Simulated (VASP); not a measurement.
# Lattice of GeRh across functionals and dispersion corrections, part 2 of 3

How much does the cell of GeRh depend on the functional? The start is a computed cell from the Materials Project.

VASP 6.6.1, plane waves and PAW; the level of theory is named at each step.

So far. Step 2 (Relaxation with LDA): It ends with a largest force of 0.001 eV/Å and a pressure of -0.04 GPa. The conventional cell has a = 4.814 Å.

**3. Relaxation with PBEsol**

This step: PBEsol; plane waves and PAW (Ge_d, Rh_pv) (VASP 6.6.1).

PBEsol restores the gradient expansion of exchange and is tuned for the cells of solids.

INCAR

```
SYSTEM = GeRh
PREC = Accurate
ENCUT = 520
EDIFF = 1E-06
NELM = 100
ISMEAR = -1
SIGMA = 0.05
LREAL = .FALSE.
ALGO = Normal
GGA = PS
NBANDS = 71
LASPH = .TRUE.
LORBIT = 11
LWAVE = .FALSE.
LCHARG = .FALSE.
KPAR = 8
IBRION = 2
NSW = 60
ISIF = 3
EDIFFG = -0.01
```

POSCAR

```
GeRh
1.0
    4.9083890300      0.0000000000      0.0000000000
    0.0000000000      4.9083890300      0.0000000000
    0.0000000000      0.0000000000      4.9083890300
Ge Rh
4 4
Direct
    0.1662818700      0.3337181300      0.6662818700
    0.3337181300      0.6662818700      0.1662818700
    0.6662818700      0.1662818700      0.3337181300
    0.8337181300      0.8337181300      0.8337181300
    0.8822094400      0.6177905600      0.3822094400
    0.6177905600      0.3822094400      0.8822094400
    0.3822094400      0.8822094400      0.6177905600
    0.1177905600      0.1177905600      0.1177905600
```

KPOINTS

```
Automatic mesh
0
Gamma
6 6 6
0 0 0
```

Potentials, in the order of the species: Ge_d and Rh_pv (PBE family, release 64).

On the command line:

```bash
$ mpirun -np 8 vasp_std
```

What it wrote:

```text
[banner, memory and clock lines left out]
running    8 mpi-ranks, on    1 nodes
 distrk:  each k-point on    1 cores,    8 groups
 distr:  one band on    1 cores,    1 groups

 POSCAR found type information on POSCAR GeRh
 POSCAR found :  2 types and       8 ions
 [... a notice as in an earlier step ...]

 [... a notice as in an earlier step ...]

 LDA part: xc-table for (Slater+PW92), standard interpolation
 POSCAR, INCAR and KPOINTS ok, starting setup
 FFT: planning ... GRIDC
 FFT: planning ... GRID_SOFT
 FFT: planning ... GRID
 WAVECAR not read
 entering main loop
       N       E                     dE             d eps       ncg     rms          rms(c)
DAV:   1     0.178131785941E+04    0.17813E+04   -0.55214E+04  4830   0.431E+03
DAV:   2     0.246182825367E+03   -0.15351E+04   -0.14769E+04  3408   0.119E+03
DAV:   3    -0.364621911003E+02   -0.28265E+03   -0.27075E+03  3506   0.286E+02
DAV:   4    -0.578217455385E+02   -0.21360E+02   -0.20858E+02  3984   0.840E+01
DAV:   5    -0.584609177216E+02   -0.63917E+00   -0.63837E+00  3722   0.165E+01    0.212E+01
DAV:   6    -0.571023481369E+02    0.13586E+01   -0.67614E+00  3930   0.141E+01    0.710E+00
DAV:   7    -0.567677835899E+02    0.33456E+00   -0.11578E+00  4186   0.832E+00    0.564E+00
DAV:   8    -0.566666827411E+02    0.10110E+00   -0.38879E-01  3879   0.341E+00    0.616E-01
DAV:   9    -0.566657748417E+02    0.90790E-03   -0.32167E-02  4418   0.154E+00    0.359E-01
DAV:  10    -0.566650127350E+02    0.76211E-03   -0.41032E-03  4467   0.552E-01    0.894E-02
DAV:  11    -0.566649831234E+02    0.29612E-04   -0.43682E-04  3673   0.153E-01    0.382E-02
DAV:  12    -0.566649904887E+02   -0.73653E-05   -0.27954E-05  4361   0.388E-02    0.836E-03
DAV:  13    -0.566649903442E+02    0.14448E-06   -0.25178E-06  2625   0.141E-02
   1 F= -.56664990E+02 E0= -.56659600E+02  d E =-.566650E+02
 curvature:   0.00 expect dE= 0.000E+00 dE for cont linesearch  0.000E+00
 trial: gam= 0.00000 g(F)=  0.244E-02 g(S)=  0.727E-01 ort = 0.000E+00 (trialstep = 0.100E+01)
 search vector abs. value=  0.752E-01
 bond charge predicted
       N       E                     dE             d eps       ncg     rms          rms(c)
DAV:   1    -0.594733994189E+02   -0.28084E+01   -0.41145E+01  4150   0.514E+01    0.138E+01
DAV:   2    -0.571898606555E+02    0.22835E+01   -0.11154E+01  3527   0.208E+01    0.463E+00
DAV:   3    -0.567567458626E+02    0.43311E+00   -0.95891E-01  4064   0.830E+00    0.203E+00
DAV:   4    -0.566558054238E+02    0.10094E+00   -0.27221E-01  4380   0.369E+00    0.758E-01
DAV:   5    -0.566508803024E+02    0.49251E-02   -0.28503E-02  4029   0.163E+00    0.454E-01
DAV:   6    -0.566497954828E+02    0.10848E-02   -0.48510E-03  3680   0.517E-01    0.966E-02
DAV:   7    -0.566496502396E+02    0.14524E-03   -0.41082E-04  3597   0.138E-01    0.291E-02
DAV:   8    -0.566496467583E+02    0.34814E-05   -0.22589E-05  4118   0.311E-02    0.940E-03
DAV:   9    -0.566496451863E+02    0.15720E-05   -0.16170E-06  2532   0.882E-03    0.160E-03
DAV:  10    -0.566496455785E+02   -0.39223E-06   -0.58595E-07  1921   0.823E-03
   2 F= -.56649646E+02 E0= -.56644650E+02  d E =0.153448E-01
[... from here on, the cycles between the ionic steps are left out ...]
   3 F= -.56680871E+02 E0= -.56675658E+02  d E =-.158803E-01
   4 F= -.56689633E+02 E0= -.56684422E+02  d E =-.876228E-02
   5 F= -.56709147E+02 E0= -.56703904E+02  d E =-.282765E-01
   6 F= -.56721864E+02 E0= -.56716402E+02  d E =-.409932E-01
   7 F= -.56716450E+02 E0= -.56710441E+02  d E =0.541422E-02
   8 F= -.56725129E+02 E0= -.56719471E+02  d E =-.326489E-02
   9 F= -.56724008E+02 E0= -.56718143E+02  d E =0.112099E-02
 trial-energy change:    0.001121  1 .order    0.000272   -0.008334    0.008878
 step:   0.4970(harm=  0.5834)  dis= 0.00358  next Energy=   -56.726788 (dE=-0.166E-02)
 bond charge predicted
       N       E                     dE             d eps       ncg     rms          rms(c)
DAV:   1    -0.567317990785E+02   -0.77905E-02   -0.33715E+00  4446   0.165E+01    0.147E+00
DAV:   2    -0.567327897837E+02   -0.99071E-03   -0.42697E-01  3781   0.399E+00    0.490E-01
DAV:   3    -0.567283062062E+02    0.44836E-02   -0.14746E-02  4091   0.990E-01    0.260E-01
DAV:   4    -0.567266559330E+02    0.16503E-02   -0.51885E-03  4307   0.518E-01    0.817E-02
DAV:   5    -0.567265920613E+02    0.63872E-04   -0.52284E-04  3634   0.214E-01    0.478E-02
DAV:   6    -0.567265605707E+02    0.31491E-04   -0.73621E-05  4043   0.694E-02    0.115E-02
DAV:   7    -0.567265591773E+02    0.13934E-05   -0.47486E-06  2726   0.157E-02    0.360E-03
DAV:   8    -0.567265591301E+02    0.47192E-07   -0.66985E-07  1851   0.800E-03
  10 F= -.56726559E+02 E0= -.56720818E+02  d E =-.143035E-02
 curvature:  -0.87 expect dE=-0.957E-04 dE for cont linesearch -0.715E-05
 trial: gam=-0.09522 g(F)=  0.363E-06 g(S)=  0.110E-03 ort = 0.416E-03 (trialstep = 0.106E+01)
 search vector abs. value=  0.221E-03
 reached required accuracy - stopping structural energy minimisation
```

It took 2 min on 8 MPI ranks of Intel Xeon 6975P-C (Granite Rapids), shared host; peak memory 3 GiB.

Parts of OUTCAR (step 3):

```text
 Found     24 irreducible k-points:

   NELECT =     116.0000    total number of electrons

 E-fermi :  10.6570

 k-point     1 :       0.0000    0.0000    0.0000
  band No.  band energies     occupation
    ...
     55       9.4788      2.00000
     56       9.4788      2.00000
     57      10.4438      1.97226
     58      10.4438      1.97226
     59      10.4438      1.97226
     60      12.5433      0.00000
     61      12.5433      0.00000
     62      12.5433      0.00000
     63      14.0736      0.00000
     64      14.0736      0.00000
    ...

 k-point     2 :       0.1667    0.0000    0.0000
  band No.  band energies     occupation
    ...
     54       9.3070      2.00000
     55       9.4105      2.00000
     56       9.8296      2.00000
     57      10.2027      1.99977
     58      10.3522      1.99550
     59      11.0752      0.00047
     60      12.1515      0.00000
     61      12.4359      0.00000
     62      12.6892      0.00000
     63      13.3979      0.00000
    ...

  Total       -0.0780499     -0.0780499     -0.0780499     -0.0000000     -0.0000000      0.0000000
  in kB       -1.0979370     -1.0979370     -1.0979370     -0.0000000     -0.0000000      0.0000000
  external PRESSURE =      -1.0979370 kB  Pullay stress =       0.0000000 kB

  energy-cutoff  :      520.00
  volume of cell :      113.90
      direct lattice vectors                 reciprocal lattice vectors
     4.847322391  0.000000000 -0.000000000     0.206299462 -0.000000000  0.000000000
     0.000000000  4.847322391  0.000000000    -0.000000000  0.206299462 -0.000000000
     0.000000000  0.000000000  4.847322391     0.000000000 -0.000000000  0.206299462

 POSITION                                       TOTAL-FORCE (eV/Angst)
 -----------------------------------------------------------------------------------
      0.78400      1.63966      3.20766         0.000083     -0.000083      0.000083
      1.63966      3.20766      0.78400        -0.000083      0.000083      0.000083
      3.20766      0.78400      1.63966         0.000083      0.000083     -0.000083
      4.06333      4.06333      4.06333        -0.000083     -0.000083     -0.000083
      4.21209      3.05890      1.78843         0.000788     -0.000788      0.000788
      3.05890      1.78843      4.21209        -0.000788      0.000788      0.000788
      1.78843      4.21209      3.05890         0.000788      0.000788     -0.000788
      0.63523      0.63523      0.63523        -0.000788     -0.000788     -0.000788
 -----------------------------------------------------------------------------------
    total drift:                               -0.000001     -0.000000     -0.000000

  FREE ENERGIE OF THE ION-ELECTRON SYSTEM (eV)
  ---------------------------------------------------
  free  energy   TOTEN  =       -56.7265591301 eV

  energy  without entropy=      -56.7150775152  energy(sigma->0) =      -56.72081832

 total charge
# of ion       s       p       d       tot
------------------------------------------
    1        1.110   1.168  10.119  12.397
    2        1.110   1.168  10.119  12.397
    3        1.110   1.168  10.119  12.397
    4        1.110   1.168  10.119  12.397
    5        0.320   6.286   7.335  13.941
    6        0.320   6.286   7.335  13.941
    7        0.320   6.286   7.335  13.941
    8        0.320   6.286   7.335  13.941
--------------------------------------------------
tot          5.718  29.817  69.818 105.353

[... 9 parts as in an earlier step ...]

[... 5 further parts left out ...]
```

The PAW data sets were made with PBE, which is usual practice but a small mismatch for other functionals.

Step by step:

```csv
step,energy less that of the first step (eV),largest force (eV/Å),pressure (GPa),volume (Å³)
1,0.0000,0.0975,-2.72,118.25
2,0.0153,0.3713,4.51,114.02
3,-0.0159,0.2090,0.13,116.47
4,-0.0246,0.1873,0.07,116.20
5,-0.0442,0.1361,0.12,115.40
6,-0.0569,0.1527,0.45,113.82
7,-0.0515,0.0874,-2.25,114.97
8,-0.0601,0.0805,-0.83,114.24
9,-0.0590,0.1131,0.61,113.40
10,-0.0616,0.0014,-0.11,113.90
```

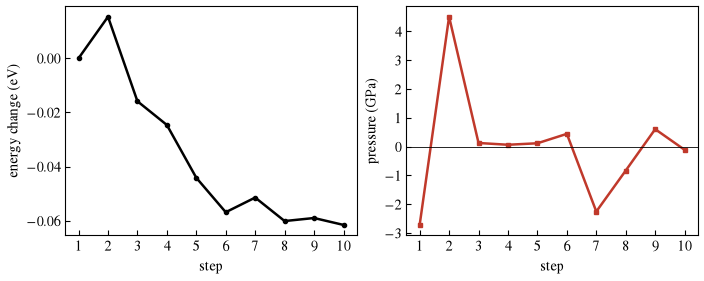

Energy and pressure along the relaxation.

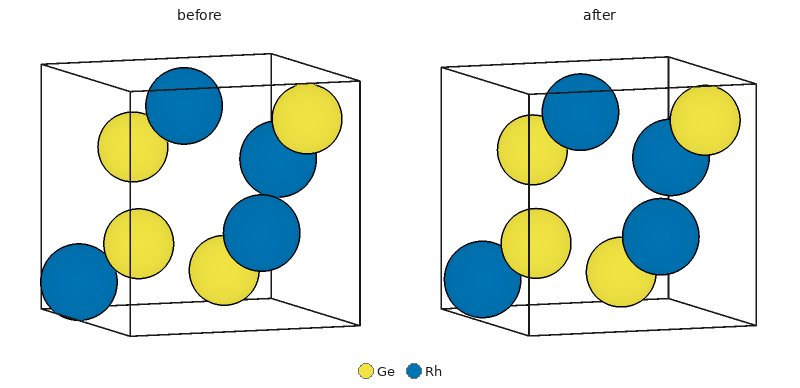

The structure before and after the relaxation, drawn at the same scale.

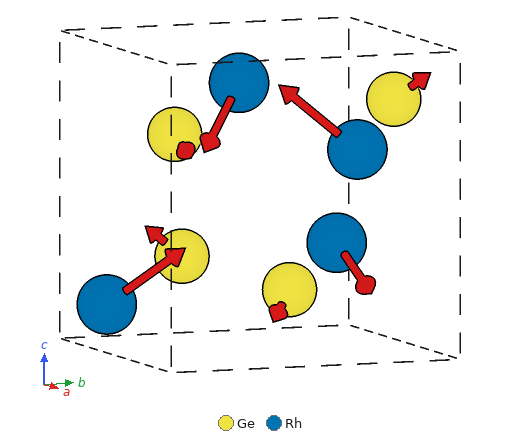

Displacements in the relaxation, exaggerated, measured against the changing cell; the longest in the cell stands for 0.11 Å.

```csv
"conventional cell, symmetrised",before,after,change
a (Å),4.908,4.847,-1.2 %
b (Å),4.908,4.847,-1.2 %
c (Å),4.908,4.847,-1.2 %
volume (Å³/atom),14.78,14.24,-3.7 %
```

The atoms that moved most (Å, as changes of fractional coordinates times the final cell):

```csv
atom,dx,dy,dz,length
Rh6,0.064,-0.064,-0.064,0.111
Rh5,-0.064,0.064,-0.064,0.111
Rh7,-0.064,-0.064,0.064,0.111
Rh8,0.064,0.064,0.064,0.111
Ge2,0.022,-0.022,-0.022,0.038
Ge1,-0.022,0.022,-0.022,0.038
Ge3,-0.022,-0.022,0.022,0.038
Ge4,0.022,0.022,0.022,0.038
```

Final coordinates:

```xyz
8
Lattice="4.8473 0.0000 0.0000 0.0000 4.8473 0.0000 0.0000 0.0000 4.8473" Properties=species:S:1:pos:R:3 pbc="T T T"
Ge    0.7840    1.6397    3.2077
Ge    1.6397    3.2077    0.7840
Ge    3.2077    0.7840    1.6397
Ge    4.0633    4.0633    4.0633
Rh    4.2121    3.0589    1.7884
Rh    3.0589    1.7884    4.2121
Rh    1.7884    4.2121    3.0589
Rh    0.6352    0.6352    0.6352
```

This step gave:

| Property | Result |
| --- | --- |
| free energy (TOTEN) | -56.7266 eV |
| energy at zero smearing | -56.7208 eV |
| Fermi energy | 10.66 eV |
| pressure | -0.1098 GPa |
| SCF cycles over all ionic steps | 87 |

It ends at 14.24 Å³/atom, -3.7 % from the start, with -0.11 GPa left. The conventional cell has a = 4.847 Å.

**4. Relaxation with r2SCAN**

This step: r2SCAN; plane waves and PAW (Ge_d, Rh_pv) (VASP 6.6.1).

r2SCAN adds the kinetic-energy density, costs more than a GGA and is run with LASPH.

INCAR: that of step 3 with these lines changed.

```diff
@@ -9,5 +9,5 @@
 ALGO = Normal
-GGA = PS
+METAGGA = R2SCAN
+LASPH = .TRUE.
 NBANDS = 71
-LASPH = .TRUE.
 LORBIT = 11
```

POSCAR is that of step 3.

KPOINTS is that of step 3.

On the command line:

```bash
$ mpirun -np 8 vasp_std
```

What it wrote:

```text
[banner, memory and clock lines left out]
running    8 mpi-ranks, on    1 nodes
[...]
[... a notice as in an earlier step ...]

 [... a notice as in an earlier step ...]

 LDA part: xc-table for (None), standard interpolation
 POSCAR, INCAR and KPOINTS ok, starting setup
[...]
entering main loop
       N       E                     dE             d eps       ncg     rms          rms(c)
DAV:   1     0.171256306201E+04    0.17126E+04   -0.56608E+04  4854   0.443E+03
DAV:   2     0.133530320726E+03   -0.15790E+04   -0.15189E+04  3408   0.123E+03
DAV:   3    -0.157577922912E+03   -0.29111E+03   -0.27871E+03  3500   0.294E+02
DAV:   4    -0.179367887409E+03   -0.21790E+02   -0.21344E+02  3985   0.862E+01
[...]
DAV:  14    -0.155998258364E+03   -0.26991E-05   -0.13862E-06  2262   0.110E-02    0.125E-03
DAV:  15    -0.155998257325E+03    0.10392E-05   -0.57469E-07  1907   0.456E-03    0.792E-04
DAV:  16    -0.155998257258E+03    0.67073E-07   -0.95766E-08  1823   0.242E-03
   1 F= -.15599826E+03 E0= -.15599335E+03  d E =-.155998E+03
[... from here on, the cycles between the ionic steps are left out ...]
   2 F= -.15599830E+03 E0= -.15599342E+03  d E =-.405978E-04
   3 F= -.15599834E+03 E0= -.15599345E+03  d E =-.823585E-04
   4 F= -.15599833E+03 E0= -.15599345E+03  d E =-.767958E-04
   5 F= -.15599834E+03 E0= -.15599345E+03  d E =-.818234E-04
   6 F= -.15599834E+03 E0= -.15599345E+03  d E =-.845252E-04
   7 F= -.15599834E+03 E0= -.15599345E+03  d E =-.856775E-04
   8 F= -.15599834E+03 E0= -.15599345E+03  d E =-.867011E-04
   9 F= -.15599832E+03 E0= -.15599343E+03  d E =0.218277E-04
  10 F= -.15599836E+03 E0= -.15599347E+03  d E =-.174260E-04
[...]
reached required accuracy - stopping structural energy minimisation
```

Elapsed: 4 min, on 8 MPI ranks; peak memory 3.1 GiB; 32 min of CPU time.

From OUTCAR (step 4):

```text
  Total        0.0029939      0.0029939      0.0029939     -0.0000000     -0.0000000      0.0000000
  in kB        0.0405877      0.0405877      0.0405877     -0.0000000     -0.0000000      0.0000000
  external PRESSURE =       0.0405877 kB  Pullay stress =       0.0000000 kB

 POSITION                                       TOTAL-FORCE (eV/Angst)
 -----------------------------------------------------------------------------------
      0.81559      1.63811      3.26928        -0.003938      0.003938     -0.003938
      1.63811      3.26928      0.81559         0.003938     -0.003938     -0.003938
      3.26928      0.81559      1.63811        -0.003938     -0.003938      0.003938
      4.09180      4.09180      4.09180         0.003938      0.003938      0.003938
      4.32969      3.03139      1.87600         0.003869     -0.003869      0.003869
      3.03139      1.87600      4.32969        -0.003869      0.003869      0.003869
      1.87600      4.32969      3.03139         0.003869      0.003869     -0.003869
      0.57770      0.57770      0.57770        -0.003869     -0.003869     -0.003869
 -----------------------------------------------------------------------------------
    total drift:                               -0.000001     -0.000000      0.000000

  FREE ENERGIE OF THE ION-ELECTRON SYSTEM (eV)
  ---------------------------------------------------
  free  energy   TOTEN  =      -155.9983613848 eV

  energy  without entropy=     -155.9885764484  energy(sigma->0) =     -155.99346892

[... 2 parts as in an earlier step ...]

[... 2 further parts left out ...]
[key lines of the parts left out:]
E-fermi :  10.0527
```

Little changed from the start: no atom moved by 0.005 Å and no cell edge by 0.1 %.

It ends at 14.77 Å³/atom, -0.1 % from the start, with 0.00 GPa left. The conventional cell has a = 4.907 Å.

(Continued in part 3 of 3.)

[Lines on the potential files, build, host, timing and source positions are cut from VASP's logs without a mark.]

[Logs are printed without paths, hosts, clocks, repeated set-up lines and the standing remarks that a program may print on its own settings, such as how far it seeks lower states.]

[Hosts, paths, dates, database ids (printed as entryN), source tags and the programs' standing remarks are cut or masked in the printed files.]

[A measured line is paired with the nearest computed mode of its activity, which favours agreement.]

[In band tables of VASP the shares of atoms and orbitals are scaled to a sum of 1 inside the atoms' spheres.]
